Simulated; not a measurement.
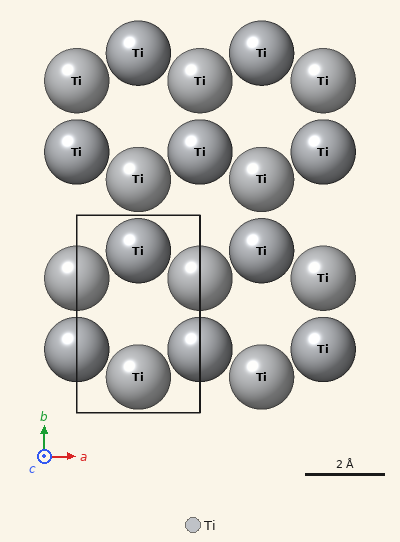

The structure (spheres-only view of the cell of the calculation, repeated 2 × 2 × 1, along the c axis).

# Run report: Ti, single-point calculation

Ti (Cmcm, 4 atoms in the cell), computed with DFT PBE, scalar-relativistic, plane waves, PAW, no spin polarisation.

The structure derives from an entry of the Crystallography Open Database. It belongs to a series of runs on one base structure; here: band edges of the strained film's bulk.

### Input file
```yaml
crystal:
  lattice:
    - [3.1302395627, 0.0, 0.0]
    - [0.0, 5.0179796555, 0.0]
    - [0.0, 0.0, 4.5203219506]
  atoms:
    - { symbol: Ti, position: [0.5, 0.1803384408, 0.25] }
    - { symbol: Ti, position: [0.0, 0.6803384408, 0.25] }
    - { symbol: Ti, position: [0.0, 0.3196615592, 0.75] }
    - { symbol: Ti, position: [0.5, 0.8196615592, 0.75] }
basis:
  ecutwfc: 420
kpoints:
  mp_grid: { grid: [11, 7, 8] }
hamiltonian:
  xc: pbe
scf:
  occupations: { method: gaussian, width: 0.1 }
output:
  forces: true
  stress: true
  eigenvalues: true
```

Run as:
```bash
dft run input.yaml --threads 4 --pin off --max-ram 10240MiB --backend cpu --events-out ev --progress --plain --runs-dir out
```

### What the program printed
```
Engine: dft, x86_64-unknown-linux-gnu
Pseudopotentials: kind: paw
Pseudopotential: Ti, paw, valence charge 12, recommended cutoff 420 eV (normal), Ti.paw
Functional definition: PBE
  parameter kappa = 0.804
  parameter beta = 0.06672455060314922
  exchange = pbe_x(kappa = kappa, mu = beta*pi^2/3)
  correlation = pbe_c(beta = beta)
Crystal: 4 atoms, lattice volume = 71.003 Å³
Basis set: ecut = 420 eV, 1397 PW (Γ), exchange–correlation on 48×72×64 points (8 copies of the dense FFT grid, shifted against one another)
Bands: 29, of which v1, the nominal top of the filled ones, is band 24 counted from 1 (23 counted from 0)
Symmetry: 16 space group operations
Space group: Cmcm (ITA 63), of the structure as read, at distance tolerance 4.1e-5 Å
k-points: 120 of 616
Non-local potential: Ti, projectors of the file, l = 0: 3, l = 1: 2, l = 2: 3, l = 3: 1
PAW form: soft (Blöchl's): semilocal exchange-correlation on the pseudo side does not see the compensation charge
PAW one-centre angular grid: Ti, 590 points (default); XC on 64 Gauss nodes
Initial density: superposition of atomic densities (neutral atoms: chi_scale 0, normalization atom), corrected by the library's trained network
Initial wavefunctions: pseudopotential atomic-orbital guess
Functional: x = pbe(κ = 0.804, μ = 0.2195149727645171), c = pbe(β = 0.06672455060314922)
SCF iter   1: F=—  HF=-9998.602111 eV  |F-HF|=—  |Δ(HF+E_count)|=         —  Δρ=5.16e-3  dr2=1.13e-2  ethr=1.77e-3  ⟨swp⟩=4.3  Hψ=13250  notcnv=0
preconditioner: auto → Kerker (q_TF=auto, 2.556 Å⁻¹)  [metal: Δε(μ)=0.007 eV  Ē_g=2.350 eV  σ=0.100 eV  W_gap=0.04  n_scr=20 (ndim 8)  ℏωp=17.6 eV  f_vac=0.000  D(μ)=5.21/eV (n_scr^D=54)]
SCF iter   2: F=—  HF=-9998.599392 eV  |F-HF|=—  |Δ(HF+E_count)|=   2.72e-3  Δρ=2.45e-3  dr2=2.92e-3  ethr=2.36e-5  ⟨swp⟩=1.6  Hψ=4749  notcnv=0
SCF iter   3: F=—  HF=-9998.599358 eV  |F-HF|=—  |Δ(HF+E_count)|=   3.45e-5  Δρ=5.16e-4  dr2=1.37e-4  ethr=6.08e-6  ⟨swp⟩=2.1  Hψ=4519  notcnv=0
SCF iter   4: F=—  HF=-9998.599378 eV  |F-HF|=—  |Δ(HF+E_count)|=   2.00e-5  Δρ=8.82e-5  dr2=4.95e-6  ethr=2.86e-7  ⟨swp⟩=2.7  Hψ=5532  notcnv=0
SCF iter   5: F=—  HF=-9998.599387 eV  |F-HF|=—  |Δ(HF+E_count)|=   9.34e-6  Δρ=2.70e-5  dr2=3.58e-7  ethr=1.03e-8  ⟨swp⟩=2.8  Hψ=6501  notcnv=0
SCF iter   6: F=-9998.599387 eV  HF=-9998.599387 eV  |F-HF|=6.18e-11  |Δ(HF+E_count)|=   3.14e-8  Δρ=6.22e-6  dr2=1.83e-8  ethr=2.08e-10  ⟨swp⟩=6.0  Hψ=13045  notcnv=0
SCF 1 converged in 6 iterations: F = -9998.599387 eV  dr2 = 1.83e-8
  greatest PAW one-centre occupation: 0.999 electrons in one spin orbital (limit 2), on the Ti atom at site 3 (counted from 0), in its partial waves of l = 0
SCF converged after 6 iterations
Free energy (F): -9998.599387 eV
Harris-Foulkes:  -9998.599387 eV  (|F-HF|=6.18e-11)
Internal energy: -9998.573750 eV  (E = F + TS)
E sigma→0 (E₀):  -9998.586568 eV
Entropy (-TS):   -0.025637 eV (-6.409 meV/atom)
Fermi energy:    12.972041 eV
--- Per-component energies (eV) ---
  E_band       = -647.477928
  E_kinetic    = 1087.432656
  E_local      = -3306.390244  (includes V_loc(G=0)·N_el)
  E_nonlocal   = 32.252207
  E_hartree    = 1354.545875
  E_xc         = -389.143883
  E_vxc        = -486.765389  (∫ρ·V_xc dr)
  E_paw        = -4190.069014  (= ΣΔE_a)
  E_vpaw       = -683.103068  (= ΣTr[D̂ρ^β])
  E_aug_tail   = 0.000477  (compensation charges beyond the density's cutoff)
  E_ewald      = -4587.201823
  E_smearing   = -0.025637  (= −TS)
  E_closure    = 0.000000  (closes the sum)
  Σ components = -9998.599387   (vs F -9998.599387, Δ=0.00e0)
--- Forces (eV/Å), atoms counted from 1 ---
  atom   1  Ti     0.00000000    -0.00020911     0.00000000
  atom   2  Ti     0.00000000    -0.00020911     0.00000000
  atom   3  Ti    -0.00000000     0.00020911    -0.00000000
  atom   4  Ti    -0.00000000     0.00020911    -0.00000000
  max |Σ_I F_I| component: 3.47e-17 eV/Å
--- Stress (GPa, compression-positive) ---
       -4.477549       0.000000       0.000000
        0.000000      -1.919099      -0.000000
        0.000000      -0.000000      -0.000480
  P = ⅓ Tr σ = -2.1324 GPa (-21.324 kbar)
--- Band table (eV; the first three rows and the last of 120) ---
  k-point 0: bands = ["-43.8194", "-43.7100", "-43.6684", "-43.6460", "-20.4264", "-20.2445", "-20.1544", "-20.0765", "-20.0311", "-19.8753", "-19.8512", "-19.7991", "-19.7933", "-19.7151", "-19.7047", "-19.7013", "6.9124", "10.4347", "10.6165", "10.8589", "11.1295", "12.6005", "12.8577", "13.2147", "14.0547", "14.0621", "14.1056", "14.2605", "14.2936"]
  k-point 1: bands = ["-43.8137", "-43.7076", "-43.6742", "-43.6484", "-20.3999", "-20.2765", "-20.1052", "-20.1043", "-20.0224", "-19.8693", "-19.8404", "-19.8081", "-19.7899", "-19.7302", "-19.7213", "-19.7081", "7.0519", "10.3870", "10.5176", "10.9103", "11.3794", "12.4184", "12.9544", "13.1570", "13.9656", "13.9718", "14.0457", "14.1558", "14.2300"]
  k-point 2: bands = ["-43.7975", "-43.7007", "-43.6907", "-43.6554", "-20.3242", "-20.3086", "-20.1682", "-20.0208", "-19.9977", "-19.8521", "-19.8336", "-19.8281", "-19.8118", "-19.7803", "-19.7388", "-19.7177", "7.4576", "10.1625", "10.4510", "10.9992", "11.8544", "12.1340", "13.0944", "13.2398", "13.4739", "13.7484", "13.8769", "13.9651", "14.3409"]
  k-point 119: bands = ["-43.6958", "-43.6958", "-43.6937", "-43.6937", "-20.3134", "-20.3134", "-20.3092", "-20.3092", "-19.8807", "-19.8807", "-19.8678", "-19.8678", "-19.7968", "-19.7968", "-19.7943", "-19.7943", "10.5058", "10.5058", "10.5657", "10.5657", "12.3905", "12.3905", "12.4137", "12.4137", "13.8791", "13.8791", "13.9858", "13.9858", "14.7870"]
```

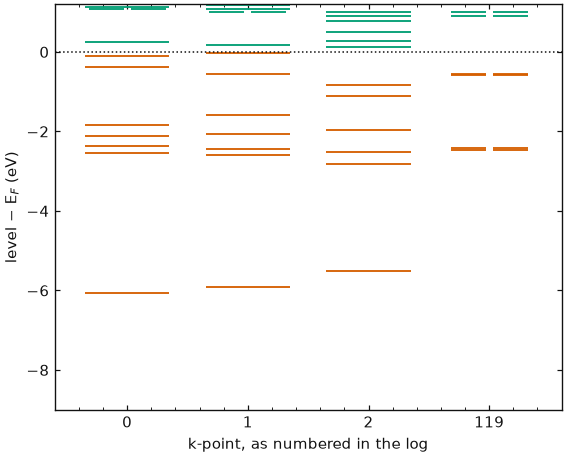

Kohn–Sham levels near the Fermi level (dotted) at the few k-points that the log prints; levels within 0.02 eV of each other stand side by side. The system is metallic on the full mesh.

### Key numbers

- outcome: converged
- space group (tolerance 0.01 Å): Cmcm (63)
- electrons treated: 48
- free energy: −9998.5994 eV
- Fermi energy: 12.972 eV
- gap on the k-point mesh: none (metallic)
- pressure: −2.13 GPa
- largest force (length of the vector): under 0.001 eV/Å
- hardware: 4 threads of Intel Xeon @ 2.50GHz (Skylake/Cascade Lake), 32 GiB of memory available, shared host
- wall time: 2.8 s (CPU time 10 s)
- peak memory: 0.56 GiB
